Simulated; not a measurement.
ZnO: single-point calculation

- system: ZnO (8 atoms in the cell)
- method: DFT LDA, scalar-relativistic, plane waves, PAW, PAW set soft_1, no spin polarisation

The structure derives from an entry of the Crystallography Open Database. Figures and captions count atoms from 1; the log counts them from 0 in places.

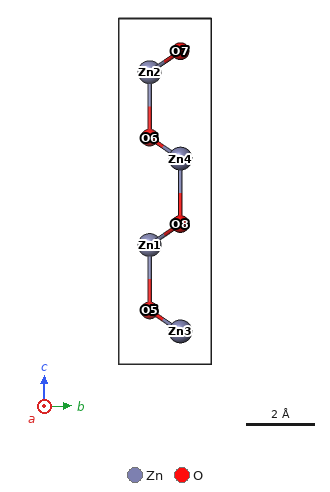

The structure as given in the input (ball-and-stick view of the cell of the calculation, set on other vectors, along the a axis; atoms are numbered from 1 in the order of the input). Near neighbours in the crystal (not all of them lie inside the picture): Zn has 4 O at 1.94 to 2.02 Å; O has 4 Zn at 1.94 to 2.02 Å.

Input file
```yaml
crystal:
  lattice:
    - [-1.5935890334, -2.7601771722, 0.0]
    - [1.5935890334, -2.7601771723, 0.0]
    - [0.2655981722, -0.4600295287, 10.306385244]
  atoms:
    - { symbol: Zn, position: [0.6666666667, 0.5574290485, 0.6554257088] }
    - { symbol: Zn, position: [0.6666666667, 0.6407623819, 0.1554257088] }
    - { symbol: Zn, position: [0.3333333333, 0.1824290485, 0.9054257088] }
    - { symbol: Zn, position: [0.3333333333, 0.2657623819, 0.4054257088] }
    - { symbol: O, position: [0.6666666667, 0.5258959515, 0.8446242912] }
    - { symbol: O, position: [0.6666666667, 0.6092292848, 0.3446242912] }
    - { symbol: O, position: [0.3333333333, 0.3175626181, 0.0946242912] }
    - { symbol: O, position: [0.3333333333, 0.2342292848, 0.5946242912] }
basis:
  ecutwfc: 520.0
kpoints:
  mp_grid: { grid: [10, 10, 3] }
hamiltonian:
  xc: lda
  pseudopotentials: { kind: paw, paw: { folder: soft_1 } }
scf:
  occupations: { method: gaussian, width: 0.05 }
output:
  forces: true
  stress: true
  eigenvalues: true
  write_density: true
  write_potential: true
  elf: true
  volumetric_format: npy
```

Machine: 2 threads of Arm Neoverse N1, 98 GiB of memory available, shared host.

Run as:
```bash
dft run input.yaml --threads 2 --pin off --max-ram 4096MiB --backend cpu --events-out ev --progress --plain --runs-dir out
```

Log
```
Warning: [file] the record states the generating functional pbe (its physics header spells it `PBE`), which answers neither for hamiltonian.xc's functional nor for the lda family's — results may be inconsistent (PPs are generated against a specific XC)
Warning: [file] the record states the generating functional pbe (its physics header spells it `PBE`), which answers neither for hamiltonian.xc's functional nor for the lda family's — results may be inconsistent (PPs are generated against a specific XC)
Engine: dft, aarch64-unknown-linux-gnu
Pseudopotentials: kind: paw
Pseudopotential: Zn, paw, valence charge 12, recommended cutoff 420 eV (normal), [file]
Pseudopotential: O, paw, valence charge 6, recommended cutoff 420 eV (normal), [file]
Functional definition: SPW92
  exchange = slater_x
  correlation = pw_c
Crystal: 8 atoms, lattice volume = 90.667 Å³
Basis set: ecut = 520 eV, 2409 PW (Γ)
Bands: 44, of which v1, the nominal top of the filled ones, is band 36 counted from 1 (35 counted from 0)
Symmetry: 1 space group operations
Space group: P1 (ITA 1), of the structure as read, at distance tolerance 4.5e-5 Å
k-points: 152 of 300 (time reversal used)
Non-local potential: Zn, projectors of the file, l = 0: 2, l = 1: 2, l = 2: 3, l = 3: 1
Non-local potential: O, projectors of the file, l = 0: 2, l = 1: 2, l = 2: 1
PAW form: soft (Blöchl's): semilocal exchange-correlation on the pseudo side does not see the compensation charge
PAW frozen core: Zn, regenerated for the run's functional, and the local potential with it (the file was generated under x = pbe(κ = 0.804, μ = 0.2195149727645171), c = pbe(β = 0.06672455060314922))
PAW frozen core: O, regenerated for the run's functional, and the local potential with it (the file was generated under x = pbe(κ = 0.804, μ = 0.2195149727645171), c = pbe(β = 0.06672455060314922))
PAW one-centre angular grid: Zn, 590 points (default); XC on 64 Gauss nodes
PAW one-centre angular grid: O, 110 points (default); XC on 64 Gauss nodes
Initial density: superposition of atomic densities (chi_scale 0.1, normalization cell, long waves kept (reshape's long-wave potential 0.00 eV rms))
Initial wavefunctions: pseudopotential atomic-orbital guess
Functional: x = slater, c = lda
SCF iter   1: F=—  HF=-15209.726018 eV  |F-HF|=—  |Δ(HF+E_count)|=         —  Δρ=1.11e-1  dr2=5.99e0  ethr=3.10e-3  ⟨swp⟩=6.9  Hψ=30551  notcnv=0  defer=8
preconditioner: auto → Resta (q_TF=auto, 2.625 Å⁻¹)  ε∞=6.5  [insulator: Δε(μ)=1.212 eV  Ē_g=14.094 eV  σ=0.050 eV  W_gap=1.00  n_scr=34 (ndim 8)  ℏωp=33.1 eV  f_vac=0.000  D(μ)=0.00/eV (n_scr^D=0)  ε∞_Penn≈6.5]
SCF iter   2: F=—  HF=-15208.086771 eV  |F-HF|=—  |Δ(HF+E_count)|=    1.64e0  Δρ=2.33e-2  dr2=3.70e-1  ethr=3.10e-3  ⟨swp⟩=3.0  Hψ=13998  notcnv=0  defer=558
SCF iter   3: F=—  HF=-15207.845350 eV  |F-HF|=—  |Δ(HF+E_count)|=   2.41e-1  Δρ=1.74e-2  dr2=2.41e-1  ethr=5.14e-4  ⟨swp⟩=2.0  Hψ=13426  notcnv=0  defer=558
SCF iter   4: F=—  HF=-15207.819491 eV  |F-HF|=—  |Δ(HF+E_count)|=   2.59e-2  Δρ=7.75e-3  dr2=3.25e-2  ethr=3.35e-4  ⟨swp⟩=2.5  Hψ=11731  notcnv=0  defer=558
SCF iter   5: F=—  HF=-15207.835699 eV  |F-HF|=—  |Δ(HF+E_count)|=   1.62e-2  Δρ=2.08e-3  dr2=4.82e-3  ethr=4.51e-5  ⟨swp⟩=2.0  Hψ=13200  notcnv=0  defer=558
SCF iter   6: F=—  HF=-15207.834830 eV  |F-HF|=—  |Δ(HF+E_count)|=   8.70e-4  Δρ=8.49e-4  dr2=4.37e-4  ethr=6.69e-6  ⟨swp⟩=2.3  Hψ=11052  notcnv=0  defer=558
SCF iter   7: F=—  HF=-15207.834939 eV  |F-HF|=—  |Δ(HF+E_count)|=   1.10e-4  Δρ=2.36e-4  dr2=2.77e-5  ethr=6.07e-7  ⟨swp⟩=2.0  Hψ=10169  notcnv=0  defer=558
SCF iter   8: F=—  HF=-15207.834938 eV  |F-HF|=—  |Δ(HF+E_count)|=   1.38e-6  Δρ=1.45e-4  dr2=9.70e-6  ethr=3.84e-8  ⟨swp⟩=2.0  Hψ=10994  notcnv=0  defer=558
SCF iter   9: F=—  HF=-15207.834933 eV  |F-HF|=—  |Δ(HF+E_count)|=   4.59e-6  Δρ=2.35e-5  dr2=8.01e-7  ethr=1.35e-8  ⟨swp⟩=2.0  Hψ=10994  notcnv=0  defer=558
SCF iter  10: F=-15207.834933 eV  HF=-15207.834933 eV  |F-HF|=6.30e-8  |Δ(HF+E_count)|=   8.16e-8  Δρ=4.97e-6  dr2=7.58e-8  ethr=1.39e-10  ⟨swp⟩=14.4  Hψ=56426  notcnv=0
SCF 1 converged in 10 iterations: F = -15207.834933 eV  dr2 = 7.58e-8
  greatest PAW one-centre occupation: 0.987 electrons in one spin orbital (limit 2), on the Zn atom at site 2 (counted from 0), in its partial waves of l = 2
```

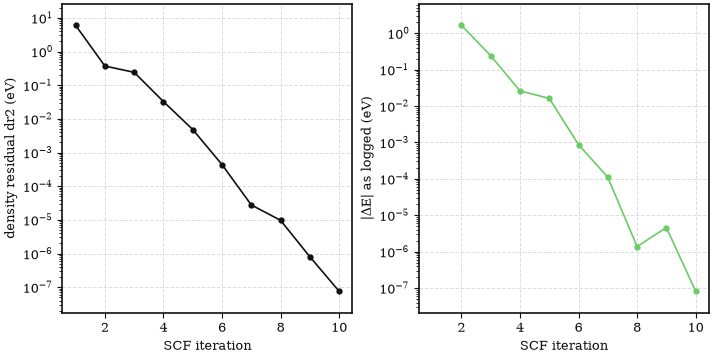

Convergence of the self-consistent field: density residual dr2 and size of the energy change against the SCF iteration. The residual falls at every step.

```
SCF converged after 10 iterations
Free energy (F): -15207.834933 eV
Harris-Foulkes:  -15207.834933 eV  (|F-HF|=6.30e-8)
Internal energy: -15207.834933 eV  (E = F + TS)
E sigma→0 (E₀):  -15207.834933 eV
Fermi energy:    7.860774 eV
--- Per-component energies (eV) ---
  E_band       = 135.380600
  E_kinetic    = 1261.333437
  E_local      = -8727.816037  (includes V_loc(G=0)·N_el)
  E_nonlocal   = 3529.051642
  E_hartree    = 3261.604917
  E_xc         = -590.790548
  E_vxc        = -566.336841  (∫ρ·V_xc dr)
  E_paw        = -7918.580323  (= ΣΔE_a)
  E_vpaw       = -1884.061921  (= ΣTr[D̂ρ^β])
  E_aug_tail   = 0.001065  (compensation charges beyond the density's cutoff)
  E_ewald      = -6029.255347
  E_core_change = 6.616260  (= ΣΔE_core)
  E_smearing   = -0.000000  (= −TS)
  E_closure    = -0.000000  (closes the sum)
  Σ components = -15207.834933   (vs F -15207.834933, Δ=0.00e0)
--- Forces (eV/Å), atoms counted from 1 ---
  atom   1  Zn     0.00343928    -0.01064674    -0.03720680
  atom   2  Zn    -0.08894820     0.04286271    -0.00162727
  atom   3  Zn     0.09657231    -0.16332854     0.32225910
  atom   4  Zn    -0.00154467     0.00213734    -0.03935297
  atom   5  O      0.08519135    -0.22347532     0.01441828
  atom   6  O     -0.00314836     0.01342879     0.03582328
  atom   7  O     -0.09200746     0.34350439    -0.32619982
  atom   8  O      0.00044715    -0.00448554     0.03187046
  max |Σ_I F_I| component: 1.57e-5 eV/Å
--- Stress (GPa, compression-positive) ---
       -0.718928       0.479735      -0.874870
        0.479735      -0.342833       1.839223
       -0.874870       1.839223      -0.976325
  P = ⅓ Tr σ = -0.6794 GPa (-6.794 kbar)
--- Band table (eV; the first three rows and the last of 152) ---
  k-point 0: bands = ["-10.7455", "-10.3555", "-10.2764", "-9.8479", "1.1376", "1.2043", "1.3486", "1.4038", "1.4212", "1.4603", "1.5051", "1.5175", "1.5751", "1.6015", "1.6795", "1.7905", "2.6772", "2.7514", "2.8397", "2.8542", "2.9045", "2.9207", "2.9857", "3.0100", "3.3055", "5.0444", "5.1826", "6.6294", "6.6698", "6.9689", "7.0264", "7.0940", "7.1224", "7.3680", "7.4698", "7.4784", "8.2429", "10.8845", "10.9641", "12.7795", "15.5491", "17.4710", "17.5995", "20.1575"]
  k-point 1: bands = ["-10.6967", "-10.5253", "-10.1004", "-9.9028", "1.1328", "1.2482", "1.3313", "1.3924", "1.4062", "1.4441", "1.4925", "1.5110", "1.5849", "1.6099", "1.6725", "1.7833", "2.6832", "2.7548", "2.8196", "2.8384", "2.9087", "2.9376", "2.9933", "3.0030", "3.5930", "4.2955", "5.9496", "6.6684", "6.6954", "6.7650", "6.8635", "6.9269", "7.2329", "7.2631", "7.4133", "7.4305", "8.8943", "9.9023", "11.8401", "12.5167", "15.7841", "16.4840", "18.9481", "20.1314"]
  k-point 2: bands = ["-10.6802", "-10.3067", "-10.2246", "-9.8164", "1.1225", "1.1597", "1.3450", "1.4045", "1.4545", "1.4853", "1.5379", "1.5566", "1.5954", "1.6280", "1.7180", "1.8332", "2.6634", "2.7427", "2.8399", "2.8551", "2.9041", "2.9165", "2.9908", "3.0558", "3.2909", "5.0472", "5.1845", "6.2316", "6.5154", "6.6686", "6.7731", "6.8776", "6.9083", "7.0095", "7.3112", "7.3989", "9.0006", "11.1950", "11.2934", "13.2048", "15.5057", "17.4148", "17.6321", "19.4843"]
  k-point 151: bands = ["-9.9130", "-9.8172", "-9.7232", "-9.5956", "0.9283", "1.0528", "1.1191", "1.3336", "1.7280", "1.8151", "1.9298", "2.0466", "2.0876", "2.1135", "2.1705", "2.3092", "2.8289", "2.8770", "2.9582", "2.9701", "3.0088", "3.0518", "3.0942", "3.1497", "3.2864", "3.5676", "3.6083", "3.6842", "4.8321", "5.1694", "5.4309", "5.5441", "6.0695", "6.2021", "6.3535", "6.4987", "12.7919", "13.1356", "13.4809", "13.9679", "15.3353", "15.7856", "16.1485", "16.7955"]
```

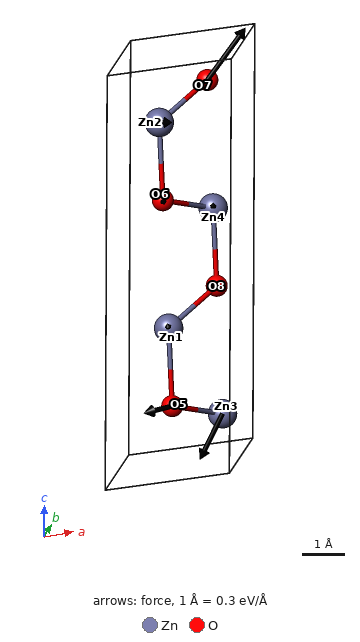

Forces on the atoms as black arrows (ball-and-stick view of the cell of the calculation, set on other vectors, seen slightly off an axis; atoms are numbered from 1 in the order of the input); the smallest are left out. The largest act on O7 (0.48 eV/Å); Zn3 (0.37 eV/Å); O5 (0.24 eV/Å). The geometry is not a stationary point of this energy.

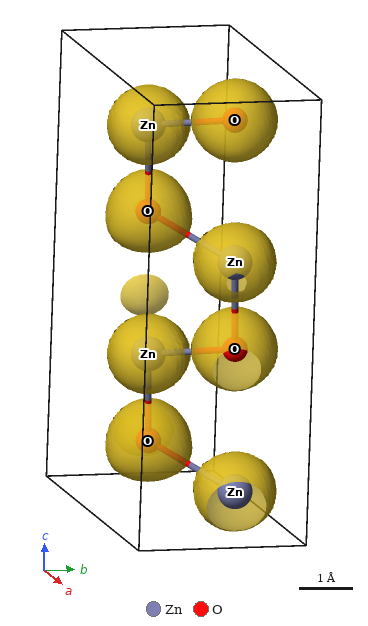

Isosurface of the valence charge density (pseudo) at 0.8 e/Å³ (yellow), seen at an oblique angle. Sticks mark near contacts. The outline is the cell set on symmetry axes. At this value the density breaks into separate islands; it holds about 75 % of the electrons treated as valence. It is pinched off along the Zn–O (1.94 Å) and Zn–O (2.02 Å) contacts. On the grid the lowest density along these lines, outside the cores, is 0.64 e/Å³ (Zn–O, 1.94 Å) and 0.55 e/Å³ (Zn–O, 2.02 Å). The fields are those of the smooth PAW valence density.

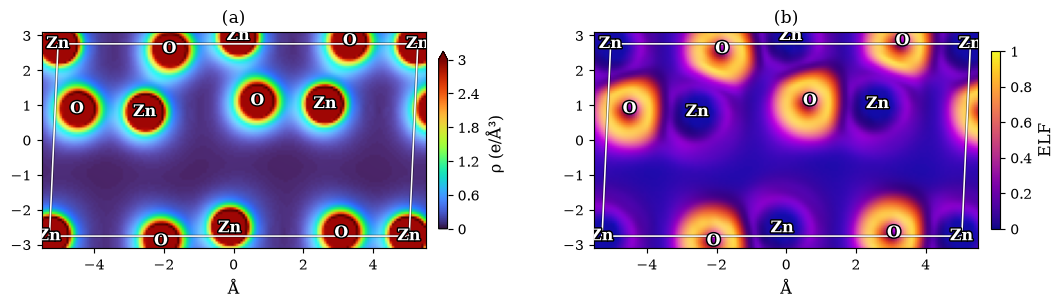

(a) valence pseudo-density; (b) electron localisation function on the (11̄0) plane of the conventional cell. Atoms in the plane: Zn and O. Zn–O (1.94 Å): ρ is about 0.65 e/Å³ halfway; the ELF is about 0.25 at the midpoint. Zn–O (2.02 Å): ρ at the midpoint is about 0.56 e/Å³; the ELF is about 0.20 at the midpoint. Away from the nuclei the density in this plane falls to 0.03 e/Å³ at its lowest.

Results in brief

```csv
quantity,value
outcome,converged
space group (tolerance 0.01 Å),P1 (1)
electrons treated,72
free energy,−15207.8349 eV
Fermi energy,7.861 eV
gap on the k-point mesh,0.76 eV
pressure,−0.68 GPa
largest force (length of the vector),0.483 eV/Å
wall time,2 min (CPU time 3.9 min)
peak memory,0.75 GiB
```

Remarks

Warnings of the run: the PAW datasets were made with another functional.
